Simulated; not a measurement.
**ZrSi (quintet): B2PLYP, RPA-PBE over vertical spin and charge gaps, def2-TZVPP**

How well do these functionals follow the top wave-function level for ZrSi (quintet) over vertical spin and charge gaps?

The runs use an electronic-structure code, Gaussian basis; def2-TZVPP, all electrons in the functionals, frozen cores in the correlation of double hybrids and RPA.

The runs, in order: B2PLYP, RPA-PBE, at charge 0, quintet; charge 0, triplet; charge 0, septet; charge 1, quartet; charge 1, sextet.

16 further runs of the same task are left out: 11 for a known fault of the program, 5 set aside as unsound or not needed.

## 1. What is computed

The geometry is a PBE0/def2-TZVP stationary point (not a proven minimum). No spin-orbit coupling is included. Elements past krypton take def2 core potentials.

2 atoms, charge 0, spin multiplicity 5.

Atoms are counted from 1 here; the program's logs count them from 0.

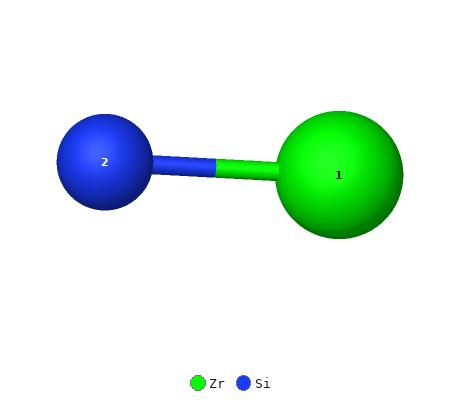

The structure; zirconium green, silicon blue; atoms are numbered from 1 in the order of the file.

No dispersion term is added.

The geometry shown and the zero of energy belong to the point charge 0, quintet. The yardstick, UCCSD(T), and other wave-function levels (R restricted, U unrestricted, valence and pair active spaces) come from earlier runs.

## 2. B2PLYP, charge 0, quintet

The input, in.yaml:

```yaml
crystal:
  periodic: [false, false, false]
  atoms:
    - {symbol: Zr, position_ang: [0.000000, 0.000000, 0.000000]}
    - {symbol: Si, position_ang: [0.000000, 0.000000, 2.518200]}
basis:
  gaussian: {orbitals: def2-TZVPP}
magnetization: {spin_polarized: true, initial_magnetization: 4}
hamiltonian: {xc: {name: B2PLYP}}
correlation: {electrons: outside_noble_gas}
```

Launch:

```console
$ dft run in.yaml --threads 2 --pin off --events-out ev --progress --plain --max-ram 16896MiB --backend cuda --devices 0, --max-vram 18GiB
```

Output:

```text
Functional definition: B2PLYP
  name "B2PLYP"
  cite "Grimme, J. Chem. Phys. 124, 034108 (2006) doi:10.1063/1.2148954"
  cite "Becke, Phys. Rev. A 38, 3098 (1988) doi:10.1103/PhysRevA.38.3098"
  cite "Lee, Yang & Parr, Phys. Rev. B 37, 785 (1988) doi:10.1103/PhysRevB.37.785"
  parameter a = 0.53
  parameter c = 0.27
  exchange = (1 - a)*b88_x + a*exact_x
  correlation = (1 - c)*lyp_c + c*(mp2_os + mp2_ss)
628 factors; integrals over basis functions are off by at most 9.4e-4 eV
mean field evaluation 1: about -9142.6961 eV, gradient 1.2e1 eV
mean field evaluation 2: about -9142.8279 eV, gradient 1.2e1 eV
mean field evaluation 4: about -9143.8744 eV, gradient 2.7e0 eV
mean field evaluation 8: about -9143.9630 eV, gradient 2.0e-1 eV
mean field evaluation 16: about -9143.9671 eV, gradient 3.6e-3 eV
mean field evaluation 32: about -9143.9671 eV, gradient 1.6e-5 eV
mean field evaluation 64: about -9143.8668 eV, gradient 8.6e-1 eV
mean field -9143.96709422 eV, -336.0345927092 hartree, gradient 4.8e-6 eV, S^2 6.033932; 6 other end points of the search recorded, 0 dependent functions left out
9 core orbitals not correlated: weight in the atoms' cores, before any rotation towards them, 0.999 or more for the frozen orbitals, at most 0.001 for the correlated occupied ones
reference -9143.96720533 eV, -336.0345967924 hartree; 6, 2 occupied and 83, 87 virtual orbitals, 628 factors
second order -5.60494331 eV of doubles, -0.00000000 eV of singles
Total energy: -9145.48054003 eV, -336.0902108166 hartree
```

Run time: 15 s. Hardware: 1 × H100 (card shared with other runs) with 2 threads of AMD EPYC 7R13, shared host; peak host memory 0.83 GiB.

From the report: ⟨S²⟩ of the determinant 6.034 (pure quintet: 6.00).

## 3. B2PLYP, charge 0, triplet

in.yaml, as its differences from that of step 2:

```diff
@@ -7,3 +7,3 @@
   gaussian: {orbitals: def2-TZVPP}
-magnetization: {spin_polarized: true, initial_magnetization: 4}
+magnetization: {spin_polarized: true, initial_magnetization: 2}
 hamiltonian: {xc: {name: B2PLYP}}
```

Launched as before.

Output (excerpt; [...] marks lines left out):

```text
Functional definition: B2PLYP
  name "B2PLYP"
  cite "Grimme, J. Chem. Phys. 124, 034108 (2006) doi:10.1063/1.2148954"
  cite "Becke, Phys. Rev. A 38, 3098 (1988) doi:10.1103/PhysRevA.38.3098"
  cite "Lee, Yang & Parr, Phys. Rev. B 37, 785 (1988) doi:10.1103/PhysRevB.37.785"
[...]
628 factors; integrals over basis functions are off by at most 9.4e-4 eV
[...]
mean field -9143.73620140 eV, -336.0261075543 hartree, gradient 3.4e-6 eV, S^2 3.009509; 22 other end points of the search recorded, 0 dependent functions left out
9 core orbitals not correlated: weight in the atoms' cores, before any rotation towards them, 0.999 or more for the frozen orbitals, at most 0.001 for the correlated occupied ones
reference -9143.73631151 eV, -336.0261116009 hartree; 5, 3 occupied and 84, 86 virtual orbitals, 628 factors
second order -5.67221936 eV of doubles, -0.00000000 eV of singles
Total energy: -9145.26781073 eV, -336.0823931593 hartree
```

Wall time 30 s (1 × H100 (card shared with other runs) with 2 threads of AMD EPYC 7R13, shared host); peak host memory 0.82 GiB.

From the report: ⟨S²⟩ of the determinant 3.010 (pure triplet: 2.00). The determinant is far from a pure spin state, so its energy mixes those of several spin states (harmless only where they are near-degenerate, as at dissociation).

From charge 0, quintet: +0.213 eV.

## 4. B2PLYP, charge 0, septet

in.yaml, as its differences from that of step 3:

```diff
@@ -7,3 +7,3 @@
   gaussian: {orbitals: def2-TZVPP}
-magnetization: {spin_polarized: true, initial_magnetization: 2}
+magnetization: {spin_polarized: true, initial_magnetization: 6}
 hamiltonian: {xc: {name: B2PLYP}}
```

The command is unchanged.

Output (excerpt; [...] marks lines left out):

```text
Functional definition: B2PLYP
  name "B2PLYP"
  cite "Grimme, J. Chem. Phys. 124, 034108 (2006) doi:10.1063/1.2148954"
  cite "Becke, Phys. Rev. A 38, 3098 (1988) doi:10.1103/PhysRevA.38.3098"
  cite "Lee, Yang & Parr, Phys. Rev. B 37, 785 (1988) doi:10.1103/PhysRevB.37.785"
[...]
628 factors; integrals over basis functions are off by at most 9.4e-4 eV
[...]
mean field -9143.31559120 eV, -336.0106504145 hartree, gradient 2.0e-6 eV, S^2 12.002442; 9 other end points of the search recorded, 0 dependent functions left out
9 core orbitals not correlated: weight in the atoms' cores, before any rotation towards them, 0.998 or more for the frozen orbitals, at most 0.001 for the correlated occupied ones
reference -9143.31570634 eV, -336.0106546460 hartree; 7, 1 occupied and 82, 88 virtual orbitals, 628 factors
second order -4.00390736 eV of doubles, -0.00000000 eV of singles
Total energy: -9144.39676133 eV, -336.0503826840 hartree
```

Wall time 3.8 s (1 × H100 (card shared with other runs) with 2 threads of AMD EPYC 7R13, shared host); peak host memory 0.82 GiB.

From the report: ⟨S²⟩ of the determinant 12.002 (pure septet: 12.00).

From charge 0, quintet: +1.084 eV.

## 5. B2PLYP, charge 1, quartet

in.yaml, as its differences from that of step 4:

```diff
@@ -7,3 +7,4 @@
   gaussian: {orbitals: def2-TZVPP}
-magnetization: {spin_polarized: true, initial_magnetization: 6}
+total_charge: 1
+magnetization: {spin_polarized: true, initial_magnetization: 3}
 hamiltonian: {xc: {name: B2PLYP}}
```

Same command.

Output (excerpt; [...] marks lines left out):

```text
Functional definition: B2PLYP
  name "B2PLYP"
  cite "Grimme, J. Chem. Phys. 124, 034108 (2006) doi:10.1063/1.2148954"
  cite "Becke, Phys. Rev. A 38, 3098 (1988) doi:10.1103/PhysRevA.38.3098"
  cite "Lee, Yang & Parr, Phys. Rev. B 37, 785 (1988) doi:10.1103/PhysRevB.37.785"
[...]
628 factors; integrals over basis functions are off by at most 9.4e-4 eV
[...]
mean field -9137.64389193 eV, -335.8022193111 hartree, gradient 5.9e-6 eV, S^2 4.210755; 17 other end points of the search recorded, 0 dependent functions left out
9 core orbitals not correlated: weight in the atoms' cores, before any rotation towards them, 0.999 or more for the frozen orbitals, at most 0.001 for the correlated occupied ones
reference -9137.64401160 eV, -335.8022237087 hartree; 5, 2 occupied and 84, 87 virtual orbitals, 628 factors
second order -4.28594713 eV of doubles, -0.00000000 eV of singles
Total energy: -9138.80121732 eV, -335.8447502347 hartree
```

Wall time 38 s (1 × H100 (card shared with other runs) with 2 threads of AMD EPYC 7R13, shared host); peak host memory 0.82 GiB.

From the report: ⟨S²⟩ of the determinant 4.211 (pure quartet: 3.75).

From charge 0, quintet: +6.679 eV.

## 6. B2PLYP, charge 1, sextet

in.yaml, as its differences from that of step 5:

```diff
@@ -8,3 +8,3 @@
 total_charge: 1
-magnetization: {spin_polarized: true, initial_magnetization: 3}
+magnetization: {spin_polarized: true, initial_magnetization: 5}
 hamiltonian: {xc: {name: B2PLYP}}
```

Same command.

Output (excerpt; [...] marks lines left out):

```text
Functional definition: B2PLYP
  name "B2PLYP"
  cite "Grimme, J. Chem. Phys. 124, 034108 (2006) doi:10.1063/1.2148954"
  cite "Becke, Phys. Rev. A 38, 3098 (1988) doi:10.1103/PhysRevA.38.3098"
  cite "Lee, Yang & Parr, Phys. Rev. B 37, 785 (1988) doi:10.1103/PhysRevB.37.785"
[...]
628 factors; integrals over basis functions are off by at most 9.4e-4 eV
[...]
mean field -9137.84427843 eV, -335.8095833790 hartree, gradient 2.4e-6 eV, S^2 8.753164; 6 other end points of the search recorded, 0 dependent functions left out
9 core orbitals not correlated: weight in the atoms' cores, before any rotation towards them, 0.998 or more for the frozen orbitals, at most 0.001 for the correlated occupied ones
reference -9137.84439772 eV, -335.8095877629 hartree; 6, 1 occupied and 83, 88 virtual orbitals, 628 factors
second order -3.82704848 eV of doubles, -0.00000000 eV of singles
Total energy: -9138.87770081 eV, -335.8475609511 hartree
```

Run time: 2.2 s. Hardware: 1 × H100 (card shared with other runs) with 2 threads of AMD EPYC 7R13, shared host; peak host memory 0.82 GiB.

From the report: ⟨S²⟩ of the determinant 8.753 (pure sextet: 8.75).

From charge 0, quintet: +6.603 eV.

## 7. RPA-PBE, charge 0, quintet

The input, in.yaml:

```yaml
crystal:
  periodic: [false, false, false]
  atoms:
    - {symbol: Zr, position_ang: [0.000000, 0.000000, 0.000000]}
    - {symbol: Si, position_ang: [0.000000, 0.000000, 2.518200]}
basis:
  gaussian: {orbitals: def2-TZVPP}
magnetization: {spin_polarized: true, initial_magnetization: 4}
hamiltonian: {xc: {name: PBE}}
correlation: {method: rpa, electrons: outside_noble_gas}
```

The command is unchanged.

Output (excerpt; [...] marks lines left out):

```text
Functional definition: PBE
  name "PBE"
  cite "Perdew, Burke & Ernzerhof, Phys. Rev. Lett. 77, 3865 (1996) doi:10.1103/PhysRevLett.77.3865"
  parent pbe
[...]
628 factors; integrals over basis functions are off by at most 9.4e-4 eV
[...]
mean field -9149.65631658 eV, -336.2436677746 hartree, gradient 2.0e-6 eV, S^2 6.008548; 11 other end points of the search recorded, 0 dependent functions left out
9 core orbitals not correlated: weight in the atoms' cores, before any rotation towards them, 0.999 or more for the frozen orbitals, at most 0.000 for the correlated occupied ones
reference -9124.14558789 eV, -335.3061657869 hartree; 6, 2 occupied and 83, 87 virtual orbitals, 628 factors
Total energy: -9133.01252540 eV, -335.6320197304 hartree
```

Run time: 4.2 s. Hardware: 1 × H100 (card shared with other runs) with 2 threads of AMD EPYC 7R13, shared host; peak host memory 0.9 GiB.

From the report: ⟨S²⟩ of the determinant 6.009 (pure quintet: 6.00).

## 8. RPA-PBE, charge 0, triplet

in.yaml, as its differences from that of step 7:

```diff
@@ -7,3 +7,3 @@
   gaussian: {orbitals: def2-TZVPP}
-magnetization: {spin_polarized: true, initial_magnetization: 4}
+magnetization: {spin_polarized: true, initial_magnetization: 2}
 hamiltonian: {xc: {name: PBE}}
```

Launched as before.

Output (excerpt; [...] marks lines left out):

```text
Functional definition: PBE
  name "PBE"
  cite "Perdew, Burke & Ernzerhof, Phys. Rev. Lett. 77, 3865 (1996) doi:10.1103/PhysRevLett.77.3865"
  parent pbe
[...]
628 factors; integrals over basis functions are off by at most 9.4e-4 eV
[...]
mean field -9149.60194571 eV, -336.2416696818 hartree, gradient 2.2e-6 eV, S^2 2.254928; 15 other end points of the search recorded, 0 dependent functions left out
9 core orbitals not correlated: weight in the atoms' cores, before any rotation towards them, 1.000 or more for the frozen orbitals, at most 0.000 for the correlated occupied ones
reference -9123.00684691 eV, -335.2643178278 hartree; 5, 3 occupied and 84, 86 virtual orbitals, 628 factors
Total energy: -9133.02534362 eV, -335.6324907911 hartree
```

Wall time 50 s (1 × H100 (card shared with other runs) with 2 threads of AMD EPYC 7R13, shared host); peak host memory 0.9 GiB.

From the report: ⟨S²⟩ of the determinant 2.255 (pure triplet: 2.00).

From charge 0, quintet: -0.013 eV.

## 9. RPA-PBE, charge 0, septet

in.yaml, as its differences from that of step 8:

```diff
@@ -7,3 +7,3 @@
   gaussian: {orbitals: def2-TZVPP}
-magnetization: {spin_polarized: true, initial_magnetization: 2}
+magnetization: {spin_polarized: true, initial_magnetization: 6}
 hamiltonian: {xc: {name: PBE}}
```

The command is unchanged.

Output (excerpt; [...] marks lines left out):

```text
Functional definition: PBE
  name "PBE"
  cite "Perdew, Burke & Ernzerhof, Phys. Rev. Lett. 77, 3865 (1996) doi:10.1103/PhysRevLett.77.3865"
  parent pbe
[...]
628 factors; integrals over basis functions are off by at most 9.4e-4 eV
[...]
mean field -9148.63571268 eV, -336.2061612728 hartree, gradient 2.3e-6 eV, S^2 12.000939; 18 other end points of the search recorded, 0 dependent functions left out
9 core orbitals not correlated: weight in the atoms' cores, before any rotation towards them, 0.999 or more for the frozen orbitals, at most 0.001 for the correlated occupied ones
reference -9124.35139106 eV, -335.3137289140 hartree; 7, 1 occupied and 82, 88 virtual orbitals, 628 factors
Total energy: -9132.00497754 eV, -335.5949930294 hartree
```

Run time: 5.5 s. Hardware: 1 × H100 (card shared with other runs) with 2 threads of AMD EPYC 7R13, shared host; peak host memory 0.91 GiB.

From the report: ⟨S²⟩ of the determinant 12.001 (pure septet: 12.00).

From charge 0, quintet: +1.008 eV.

## 10. RPA-PBE, charge 1, quartet

in.yaml, as its differences from that of step 9:

```diff
@@ -7,3 +7,4 @@
   gaussian: {orbitals: def2-TZVPP}
-magnetization: {spin_polarized: true, initial_magnetization: 6}
+total_charge: 1
+magnetization: {spin_polarized: true, initial_magnetization: 3}
 hamiltonian: {xc: {name: PBE}}
```

Same command.

Output (excerpt; [...] marks lines left out):

```text
Functional definition: PBE
  name "PBE"
  cite "Perdew, Burke & Ernzerhof, Phys. Rev. Lett. 77, 3865 (1996) doi:10.1103/PhysRevLett.77.3865"
  parent pbe
[...]
628 factors; integrals over basis functions are off by at most 9.4e-4 eV
[...]
mean field -9142.99476690 eV, -335.9988603392 hartree, gradient 5.7e-6 eV, S^2 3.809488; 8 other end points of the search recorded, 0 dependent functions left out
9 core orbitals not correlated: weight in the atoms' cores, before any rotation towards them, 0.999 or more for the frozen orbitals, at most 0.000 for the correlated occupied ones
reference -9118.17860007 eV, -335.0868830293 hartree; 5, 2 occupied and 84, 87 virtual orbitals, 628 factors
Total energy: -9126.24573989 eV, -335.3833449495 hartree
```

Run time: 12 s. Hardware: 1 × H100 (card shared with other runs) with 2 threads of AMD EPYC 7R13, shared host; peak host memory 0.89 GiB.

From the report: ⟨S²⟩ of the determinant 3.809 (pure quartet: 3.75).

From charge 0, quintet: +6.767 eV.

## 11. RPA-PBE, charge 1, sextet

in.yaml, as its differences from that of step 10:

```diff
@@ -8,3 +8,3 @@
 total_charge: 1
-magnetization: {spin_polarized: true, initial_magnetization: 3}
+magnetization: {spin_polarized: true, initial_magnetization: 5}
 hamiltonian: {xc: {name: PBE}}
```

The command is unchanged.

Output (excerpt; [...] marks lines left out):

```text
Functional definition: PBE
  name "PBE"
  cite "Perdew, Burke & Ernzerhof, Phys. Rev. Lett. 77, 3865 (1996) doi:10.1103/PhysRevLett.77.3865"
  parent pbe
[...]
628 factors; integrals over basis functions are off by at most 9.4e-4 eV
[...]
mean field -9142.89903874 eV, -335.9953423940 hartree, gradient 2.7e-6 eV, S^2 8.751024; 9 other end points of the search recorded, 0 dependent functions left out
9 core orbitals not correlated: weight in the atoms' cores, before any rotation towards them, 0.999 or more for the frozen orbitals, at most 0.001 for the correlated occupied ones
reference -9119.12432034 eV, -335.1216376079 hartree; 6, 1 occupied and 83, 88 virtual orbitals, 628 factors
Total energy: -9126.15342491 eV, -335.3799524363 hartree
```

Wall time 6 s (1 × H100 (card shared with other runs) with 2 threads of AMD EPYC 7R13, shared host); peak host memory 0.91 GiB.

From the report: ⟨S²⟩ of the determinant 8.751 (pure sextet: 8.75).

From charge 0, quintet: +6.859 eV.

## 12. Against the wave-function levels

No level is safe as a reference over these points; UCCSD(T) serves as a yardstick only. It comes from earlier runs at the same points. Energies in eV, counted from charge 0, quintet; blanks weren't run or aren't comparable.

```tsv
level	quintet to triplet	quintet to septet	ionisation to the quartet cation	ionisation to the sextet cation
UCCSD(T)	0.022	0.928	6.505	6.496
B2PLYP	0.213	1.084	6.679	6.603
RPA-PBE	-0.013	1.008	6.767	6.859
```

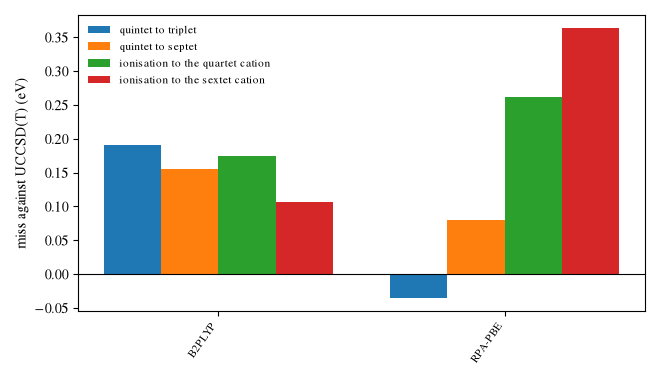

Misses of the gaps against UCCSD(T).

Largest miss and mean time a point (UCCSD(T) took 29 s a point; shared hosts):

```tsv
level	largest miss (eV)	where	time a point
B2PLYP	+0.191	quintet to triplet	18 s
RPA-PBE	+0.363	ionisation to the sextet cation	15 s
```

## 13. What came out

```
                                  quantity                                        value
              quintet to triplet, UCCSD(T)                                     0.022 eV
               quintet to septet, UCCSD(T)                                     0.928 eV
ionisation to the quartet cation, UCCSD(T)                                     6.505 eV
 ionisation to the sextet cation, UCCSD(T)                                     6.496 eV
                      largest miss, B2PLYP               +0.191 eV (quintet to triplet)
                     largest miss, RPA-PBE  +0.363 eV (ionisation to the sextet cation)
```

**Reading.** Of the functionals, B2PLYP keep the smallest largest miss at the points compared (at most 0.191 eV) and RPA-PBE strays most (0.363 eV, at ionisation to the sextet cation). B2PLYP clearly breaks the spin symmetry at some points (⟨S²⟩ up to 1.01 above the pure value), so energy there is bought with a mixed spin. Functionals and the yardstick converge differently with the basis, so part of each miss in def2-TZVPP is the basis. The yardstick itself may be off where one determinant is a poor start.
